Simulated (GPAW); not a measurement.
# A GW chain in GPAW: MoSeS (2H monolayer (Janus))

Aim: the G0W0 gap of MoSeS (2H monolayer (Janus)) on PBE, step by step.

Method: PBE and many-body steps on it, plane waves, in GPAW 26.7.0.

**What was measured.**

- Gap 1.755 eV: optical gap, A-exciton transition energy from PL; photoluminescence; 77 K; monolayer (exfoliated MoSe2 monolayer thermally sulfurized at 800 C) on SiO2/Si (“Lifetime of Excitons in Janus Monolayer MoSSe Prepared from Exfoliated MoSe2”, 2021, arxiv:2112.11211).

## Step 1: Starting point

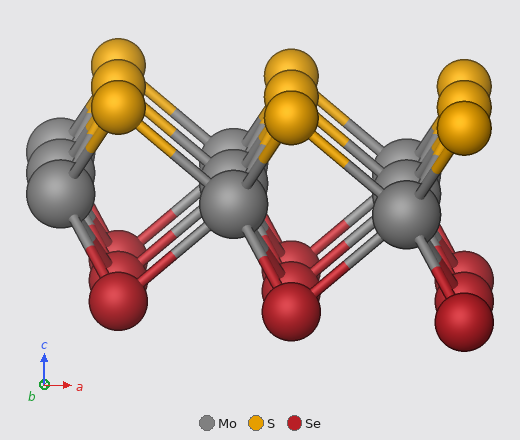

The cell as given, nearly edge on (molybdenum grey, sulfur orange, selenium red). 3×3×1 cells are drawn.

The cell holds 3 atoms: 1 Mo, 1 S and 1 Se. Its edges and angles: a = 3.572 Å, b = 3.572 Å, c = 14.500 Å, α = 90.0°, β = 90.0°, γ = 120.0°. Vacuum lies along c.

The start is a generated structure, not a measured one.

## Step 2: Relaxation

This step: GPAW 26.7.0; DFT, PBE, plane waves, PAW.

A relaxation at this level of theory: leftover forces would pass straight into the levels.

Input file run.py:

```python
import json
import numpy as np
from gpaw.mpi import world
from ase import Atoms
from ase.constraints import FixSymmetry
from ase.filters import FrechetCellFilter
from ase.optimize import BFGS
from gpaw import GPAW, PW, FermiDirac

atoms = Atoms(['Mo', 'S', 'Se'],
    cell=[[3.5719365950, 0.0000000000, 0.0000000000],
      [-1.7859682975, 3.0933878320, 0.0000000000],
      [0.0000000000, 0.0000000000, 14.5000000000]],
    scaled_positions=[[0.3333333333, 0.6666666667, 0.5000000000],
      [0.6666666667, 0.3333333333, 0.6202606945],
      [0.6666666667, 0.3333333333, 0.3797393055]],
    pbc=(True, True, False))
atoms.set_constraint(FixSymmetry(atoms))
atoms.calc = GPAW(mode=PW(550),
    xc='PBE',
    kpts={'size': (9, 9, 1), 'gamma': True},
    occupations=FermiDirac(0.02),
    convergence={'density': 1e-5},
    txt='relax.txt')
steps = []
opt = BFGS(FrechetCellFilter(atoms, mask=[1, 1, 0, 0, 0, 1]), logfile='bfgs.log')
opt.attach(lambda: steps.append([atoms.get_potential_energy(), atoms.cell[:], atoms.positions.copy(), atoms.get_forces()]))
converged = opt.run(fmax=0.03, steps=50)
res = {'converged': bool(converged), 'steps': steps, 'cell': atoms.cell[:], 'frac': atoms.get_scaled_positions()}

if world.rank == 0:
    with open('result.json', 'w') as f:
        json.dump(res, f, default=lambda x: x.tolist())
```

Command:

```sh
mpirun -n 8 gpaw python run.py
```

Numbers of over 12 decimals in the logs are rounded to 6 here.

What it wrote:

```text
Step     Time          Energy          fmax
BFGS:    0       -19.820236        3.145369
BFGS:    1       -20.242308        2.663800
BFGS:    2       -21.071131        1.770547
[...]
BFGS:    7       -21.182749        0.104617
BFGS:    8       -21.183157        0.020717
```

It took 63 s on 8 MPI ranks of Intel Xeon Platinum 8375C at 2.90GHz (Ice Lake), shared host; peak memory 1.8 GiB; 8.3 min of CPU time.

The steps of the relaxation:

```
step  energy less that of the first step (eV)  largest force (eV/Å)
   1                                   0.0000                3.1454
   2                                  -0.4221                2.6638
   3                                  -1.2509                1.7705
   4                                  -1.3065                0.2536
   5                                  -1.3249                0.3271
   6                                  -1.3473                0.5382
   7                                  -1.3555                0.4396
   8                                  -1.3625                0.1046
   9                                  -1.3629                0.0207
```

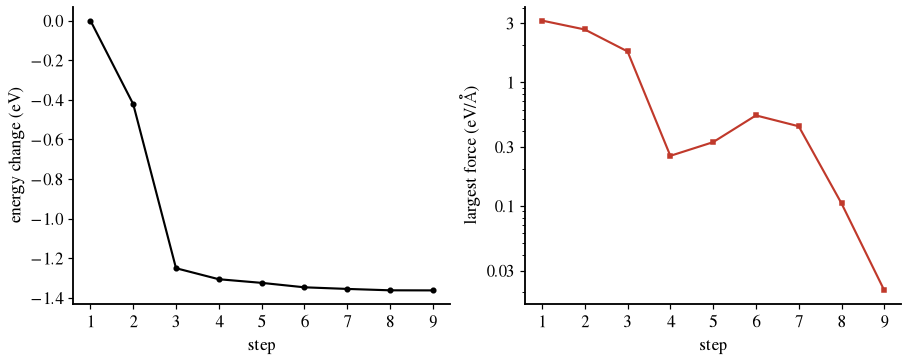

Energy and largest force along the relaxation.

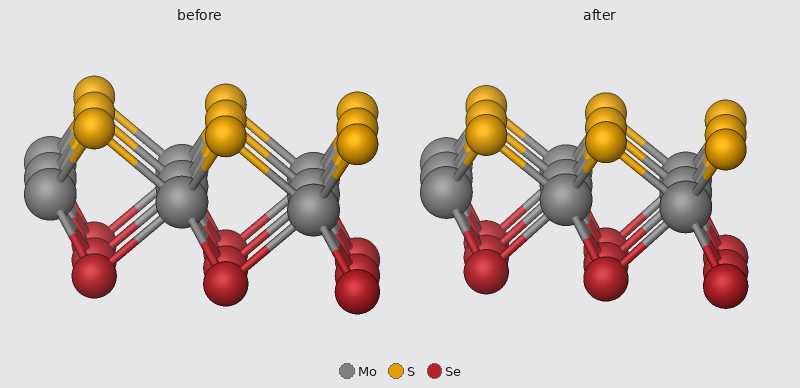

The structure before and after the relaxation, drawn at the same scale.

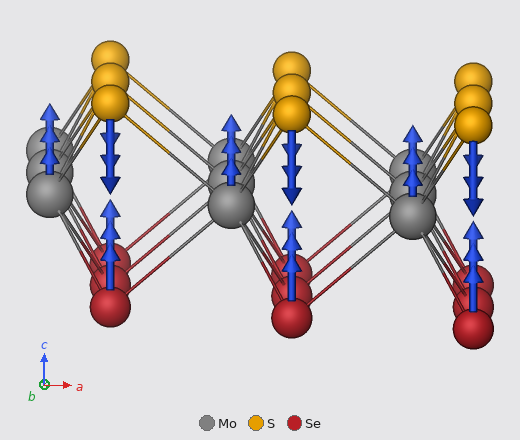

Displacements in the relaxation, exaggerated; the longest in the cell stands for 0.16 Å. 3×3×1 cells are drawn.

The atoms that moved most (Å):

| atom | dx | dy | dz | length |
| --- | --- | --- | --- | --- |
| S2 | 0.000 | 0.000 | -0.156 | 0.156 |
| Se3 | 0.000 | 0.000 | 0.098 | 0.098 |
| Mo1 | 0.000 | 0.000 | 0.058 | 0.058 |

Final coordinates:

```xyz
3
Lattice="3.2493 0.0000 0.0000 -1.6246 2.8140 0.0000 0.0000 0.0000 14.5000" Properties=species:S:1:pos:R:3
Mo    0.0000    1.8760    7.3082
S     1.6246    0.9380    8.8376
Se    1.6246    0.9380    5.6042
```

## Step 3: Ground state

The ground-state density comes first.

Input file run.py:

```python
import json
import numpy as np
from gpaw.mpi import world
from ase import Atoms
from gpaw import GPAW, PW, FermiDirac

atoms = Atoms(['Mo', 'S', 'Se'],
    cell=[[3.2492817041, 0.0000000000, 0.0000000000],
      [-1.6246408521, 2.8139604998, 0.0000000000],
      [0.0000000000, 0.0000000000, 14.5000000000]],
    scaled_positions=[[0.3333333333, 0.6666666667, 0.5040108252],
      [0.6666666667, 0.3333333333, 0.6094897513],
      [0.6666666667, 0.3333333333, 0.3864974468]],
    pbc=(True, True, False))
calc = GPAW(mode=PW(450),
    xc='PBE',
    kpts={'size': (12, 12, 1), 'gamma': True},
    occupations=FermiDirac(0.001),
    nbands=-7,
    convergence={'density': 1e-6, 'bands': -3},
    maxiter=100,
    txt='gs.txt')
atoms.calc = calc
res = {'energy': atoms.get_potential_energy()}
kpts = calc.get_ibz_k_points()
res['kpts'] = kpts
res['eigenvalues'] = [calc.get_eigenvalues(kpt=k) for k in range(len(kpts))]
res['n_electrons'] = calc.get_number_of_electrons()
calc.write('gs.gpw')

if world.rank == 0:
    with open('result.json', 'w') as f:
        json.dump(res, f, default=lambda x: x.tolist())
```

Command:

```sh
mpirun -n 8 gpaw python run.py
```

What it wrote:

```text
__  _  _
 | _ |_)|_||  |
 |__||  | ||/\| - 26.7.0

Input parameters:
  mode=PW(ecut=450.000000),
  convergence={'density': 1e-06, 'bands': -3},
  kpts=MonkhorstPack(size=(12, 12, 1), gamma=True),
  maxiter=100,
  nbands=-7,
  occupations=Occupations(name='fermi-dirac', width=0.001, fixmagmom=False),
  xc=XC(name='PBE')
  [... matrices ...]
Diagonalizing LCAO Hamiltonian
Converting LCAO to pw mode

           S

        Mo

           Se

Atoms  # Å, Bohr magnetons
|   | symbol |         x |        y |        z |    initial magnetic moments |
| 0 |     Mo | -0.000000 | 1.875974 | 7.308157 | ( 0.0000,  0.0000,  0.0000) |
| 1 |      S |  1.624641 | 0.937987 | 8.837601 | ( 0.0000,  0.0000,  0.0000) |
| 2 |     Se |  1.624641 | 0.937987 | 5.604213 | ( 0.0000,  0.0000,  0.0000) |

Unit cell  # Å
| periodic |         x |        y |         z |   lengths |     angles |
|      yes |  3.249282 | 0.000000 |  0.000000 |  3.249282 |  90.000000 |
|      yes | -1.624641 | 2.813960 |  0.000000 |  3.249282 |  90.000000 |
|       no |  0.000000 | 0.000000 | 14.500000 | 14.500000 | 120.000000 |

Number of symmetries: 6
Symmetry operations  # r_c * U_cc + t_c -> r_c
|   | kind |            matrix            |
| 0 |  σ   |  1, 1, 0,  0,-1, 0,  0, 0, 1 |
| 1 |  E   |  1, 0, 0,  0, 1, 0,  0, 0, 1 |
| 2 |  C3  |  0, 1, 0, -1,-1, 0,  0, 0, 1 |
| 3 |  σ   |  0,-1, 0, -1, 0, 0,  0, 0, 1 |
| 4 |  σ   | -1, 0, 0,  1, 1, 0,  0, 0, 1 |
| 5 |  C3  | -1,-1, 0,  1, 0, 0,  0, 0, 1 |

BZ-sampling:
  Number of BZ points: 144
  Number of IBZ points: 19

  Monkhorst-Pack size: [12, 12, 1]
  Monkhorst-Pack shift: [0.041667, 0.041667, 0.0]

K-points  # in reciprocal-cell coordinates
|     |                                coordinates |     weight |
|   0 | ( -0.00000000,  -0.00000000,   0.00000000) | 0.00694444 |
|   1 | (  0.08333333,  -0.00000000,   0.00000000) | 0.04166667 |
|   2 | (  0.16666667,  -0.08333333,   0.00000000) | 0.04166667 |
|   3 | (  0.16666667,  -0.00000000,   0.00000000) | 0.04166667 |
|   4 | (  0.25000000,  -0.08333333,   0.00000000) | 0.08333333 |
|   5 | (  0.25000000,  -0.00000000,   0.00000000) | 0.04166667 |
|   6 | (  0.33333333,  -0.16666667,   0.00000000) | 0.04166667 |
|   7 | (  0.33333333,  -0.08333333,   0.00000000) | 0.08333333 |
|   8 | (  0.33333333,  -0.00000000,   0.00000000) | 0.04166667 |
|   9 | (  0.33333333,   0.33333333,   0.00000000) | 0.01388889 |
| ... |                                            |            |
|  18 | (  0.50000000,   0.50000000,   0.00000000) | 0.02083333 |

Plane wave coefficients: 2907
Cutoff: 450.000000 eV

Spin-components: 1 (collinear spins)
Bands:           20
Projectors:      16
Spin-degeneracy: 2
Datatype:        complex128

  Storage: CPU
  Wave functions: 17_674_560 bytes (2_209_320 per core)
  Projectors: 24_744_384 bytes (3_093_048 per core)
  [... matrices ...]
Parallelization:
  kpt:    4
  domain: 2
  band:   1

Density:
  Valence electrons: 26.0
  Components: 1
  Grid points: [16 16 72]
  Charge: 0.0  # |e|

Potential:
  Grid points: [16 16 72]

species:
  Mo:
    name:    Molybdenum
    Z:       42.0
    valence: 14
    core:    28
    charge:  0.0  # [|e|]
    compensation charges:
      type: gauss
      rc: 0.38  # [Å]
      lmax: 2
    cutoffs:
      filter: 2.16  # [Å]
      core: 1.42  # [Å]
    projectors
    | kind |    occ | energy [eV] | rcut [Å] |
    |   4s |  2.000 |     -64.307 |    1.238 |
    |   5s |  1.000 |      -4.084 |    1.238 |
    |   4p |  6.000 |     -38.491 |    1.296 |
    |   5p |  0.000 |      -1.044 |    1.296 |
    |   4d |  5.000 |      -3.754 |    1.296 |
    |    d |        |      23.458 |    1.296 |

    Using partial waves for Mo as LCAO basis

  S:
    name:    Sulfur
    Z:       16.0
    valence: 6
    core:    10
    charge:  0.0  # [|e|]
    compensation charges:
      type: gauss
      rc: 0.24  # [Å]
      lmax: 2
    cutoffs:
      filter: 1.77  # [Å]
      core: 1.66  # [Å]
    projectors
    | kind |    occ | energy [eV] | rcut [Å] |
    |   3s |  2.000 |     -17.254 |    0.974 |
    |   3p |  4.000 |      -7.008 |    0.979 |
    |    s |        |       9.957 |    0.974 |
    |    p |        |      20.203 |    0.979 |
    |    d |        |       0.000 |    0.900 |

    Using partial waves for S as LCAO basis

  Se:
    name:    Selenium
    Z:       34.0
    valence: 6
    core:    28
    charge:  0.0  # [|e|]
    compensation charges:
      type: gauss
      rc: 0.27  # [Å]
      lmax: 2
    cutoffs:
      filter: 1.77  # [Å]
      core: 2.67  # [Å]
    projectors
    | kind |    occ | energy [eV] | rcut [Å] |
    |   4s |  2.000 |     -17.277 |    0.847 |
    |   4p |  4.000 |      -6.512 |    1.005 |
    |    s |        |       9.935 |    0.847 |
    |    p |        |      20.699 |    1.005 |
    |    d |        |       0.000 |    0.847 |

    Using partial waves for Se as LCAO basis

Reference energy: -187095.224660  # eV

eigensolver:
  PPCG
  Converge bands: -3
  niter=2

density mixing:
  MSR1-Mixer
  Pratt-step length: 0.05
  Maximum mixing coefficient: 0.75
  Old densities: 10
  SVD Regularization: 0.005
  Good broyden scale: 1.0
  Trust region scale: 1.0
  Backstep threshold: 4.0
  History deletion threshold: 6.0
  Fourier metric: weight=20.0, sigma=0.015

occupation numbers:
  Fermi-Dirac:
    width: 0.0010  # eV

poisson solver:
  ecut: 3600.000000  # eV

xc functional:
  name: PBE with 2 nearest neighbor stencil

Initialization done in: 2.936 s

convergence criteria:
- Maximum integral of absolute [dens]ity change: 1e-06 electrons / valence electron
- Maximum [total energy] change in last 3 cyles: 0.0005 eV / valence electron
- Maximum integral of absolute [eigenst]ate change: 4e-08 eV^2 / valence electron
maximum number of iterations: 100

SCF iterations
|iter     |     time |      energy | eigst |  dens |
|iter:   1|  |  -22.613375 | +0.65 |       |
|iter:   2|  |  -22.125010 | -1.05 | -0.99 |
|iter:   3|  |  -21.209625 | -0.79 | -1.06 |
|iter:   4|  |  -21.250561 | -1.20 | -1.48 |
|iter:   5|  |  -21.172647 | -1.22 | -1.66 |
|iter:   6|  |  -21.169429 | -2.36 | -1.89 |
|iter:   7|  |  -21.167169c| -3.07 | -2.33 |
|iter:   8|  |  -21.167134c| -4.23 | -2.96 |
|iter:   9|  |  -21.167131c| -5.35 | -3.45 |
|iter:  10|  |  -21.167131c| -6.43 | -4.16 |
|iter:  11|  |  -21.167131c| -7.28 | -4.73 |
|iter:  12|  |  -21.167131c| -7.85c| -5.48 |
|iter:  13|  |  -21.167131c| -8.15c| -6.07c|

Converged in 13 steps
SCF loop duration: 6.054 s (0.466 s/step)
Energy contributions relative to reference atoms: (reference = -187095.224660)
  [... matrices ...]
Energy contributions:
  Kinetic:           0.311147
  Coulomb:          -6.328122
  Zero:             -0.271634
  External:          0.000000
  Xc:              -14.878521
  Entropy:          -0.000000
  Spinorbit:         0.000000
  ----------------------------
  Free energy:     -21.167131
  Extrapolated:    -21.167131

dipole moment: (1.028754, -0.593937, -0.060347)  # |e|*Ang

Fermi level: 1.530
Eigenvalues  # (at kpt = [-0.000, -0.000, 0.000])
| band index |      eig [eV] | occ [0-2] |
|          0 |       -60.783 |     2.000 |
|        ... |               |           |
|          5 |       -12.799 |     2.000 |
|          6 |        -5.323 |     2.000 |
|          7 |        -2.330 |     2.000 |
|          8 |        -2.330 |     2.000 |
|          9 |        -1.783 |     2.000 |
|         10 |        -1.078 |     2.000 |
|         11 |        -1.078 |     2.000 |
|         12 |         0.087 |     2.000 |
|         13 |         2.894 |     0.000 |
|         14 |         2.894 |     0.000 |
|         15 |         3.225 |     0.000 |
|         16 |         3.225 |     0.000 |
|         17 |         4.943 |     0.000 |
|         18 |         5.807 |     0.000 |
|         19 |         6.187 |     0.000 |

Gap: 1.556 eV
Transition (v -> c):
  (s=0, k=9, n=12, [0.33, 0.33, 0.00]) -> (s=0, k=9, n=13, [0.33, 0.33, 0.00])
No difference between direct/indirect transitions
vacuum-level: 5.745  # V
# Writing to gs.gpw (mode='')
  [... matrices ...]
```

Elapsed: 12 s, on 8 MPI ranks; peak memory 1.3 GiB.

This step gave:

| Quantity | Value |
| --- | --- |
| total energy | -21.17 eV |
| gap | 1.556 eV |
| k of the valence top | 0.3333, 0.3333, 0 |
| k of the conduction bottom | 0.3333, 0.3333, 0 |
| least direct gap | 1.556 eV |

The gap is direct, at (0.333, 0.333, 0.000).

## Step 4: Empty states on the mesh, 9×9×1 mesh, 225 bands

The sums over transitions need many empty states on a uniform mesh; this step solves for them.

Input file run.py:

```python
import json
import numpy as np
from gpaw.mpi import world
from gpaw import GPAW

calc = GPAW('gs.gpw').fixed_density(kpts={'size': (9, 9, 1), 'gamma': True},
    parallel={'domain': 1, 'band': 1},
    txt='nscf.txt')
calc.diagonalize_full_hamiltonian(nbands=225)
calc.write('full.gpw', mode='all')
res = {}
kpts = calc.get_ibz_k_points()
res['kpts'] = kpts
res['eigenvalues'] = [calc.get_eigenvalues(kpt=k) for k in range(len(kpts))]
res['n_electrons'] = calc.get_number_of_electrons()

if world.rank == 0:
    with open('result.json', 'w') as f:
        json.dump(res, f, default=lambda x: x.tolist())
```

Command:

```sh
mpirun -n 8 gpaw python run.py
```

What it wrote:

```text
Diagonalizing LCAO Hamiltonian
Converting LCAO to pw mode
convergence criteria:
- Maximum integral of absolute [eigenst]ate change: 4e-08 eV^2 / valence electron
maximum number of iterations: 100

SCF iterations
|iter     |     time |      energy | eigst |  dens |
|iter:   1|  |             | +0.50 |       |
|iter:   2|  |             | -0.96 |       |
|iter:   3|  |             | -2.03 |       |
[...]
|iter:   8|  |             | -6.50 |       |
|iter:   9|  |             | -7.27 |       |
|iter:  10|  |             | -7.77c|       |
SCF steps: 10
  __  _  _
 | _ |_)|_||  |
 |__||  | ||/\| - 26.7.0

Input parameters:
  mode=PW(ecut=450.000000),
  convergence={'density': 1e-06, 'bands': -3},
  gpts=array([16, 16, 72]),
  kpts=MonkhorstPack(size=(9, 9, 1), gamma=True),
  maxiter=100,
  nbands=20,
  occupations=Occupations(name='fermi-dirac', width=0.001, fixmagmom=False),
  parallel={'domain': 1, 'band': 1},
  xc=XC(name='PBE')
Matrix size: 2907x2907
# Writing to full.gpw (mode='all')
  [... matrices ...]

timing:  # [seconds]
  Total: 45.986  # ━━━━━━━━━━━━━━━━━━━━━━━━━━━━━━━━━━━━━━━━━━━━━━━━━━━━━━━━━━
```

Elapsed: 53 s, on 8 MPI ranks; peak memory 5.5 GiB; 7 min of CPU time.

This step gave:

| Item | Value |
| --- | --- |
| gap | 1.556 eV |
| k of the valence top | 0.3333, 0.3333, 0 |
| k of the conduction bottom | 0.3333, 0.3333, 0 |
| least direct gap | 1.556 eV |
| k points computed | 12 |
| lowest point of the top converged band, above the valence top | 76.1701 eV |

On this mesh the gap is 1.556 eV.

(Continued in part 2 of 2.)

[Paths, hosts, dates, memory and timing lines, banners, echoed tables and standing remarks are left out of the program output.]

[Logs are printed without paths, hosts, clocks, repeated set-up lines and the standing remarks that a program may print on its own settings, such as how far it seeks lower states.]

[Runs of the session that timed out or met a known fault of the program may be left out.]

[Hosts, paths, dates, database ids (printed as entryN), source tags and the programs' standing remarks are cut or masked in the printed files.]
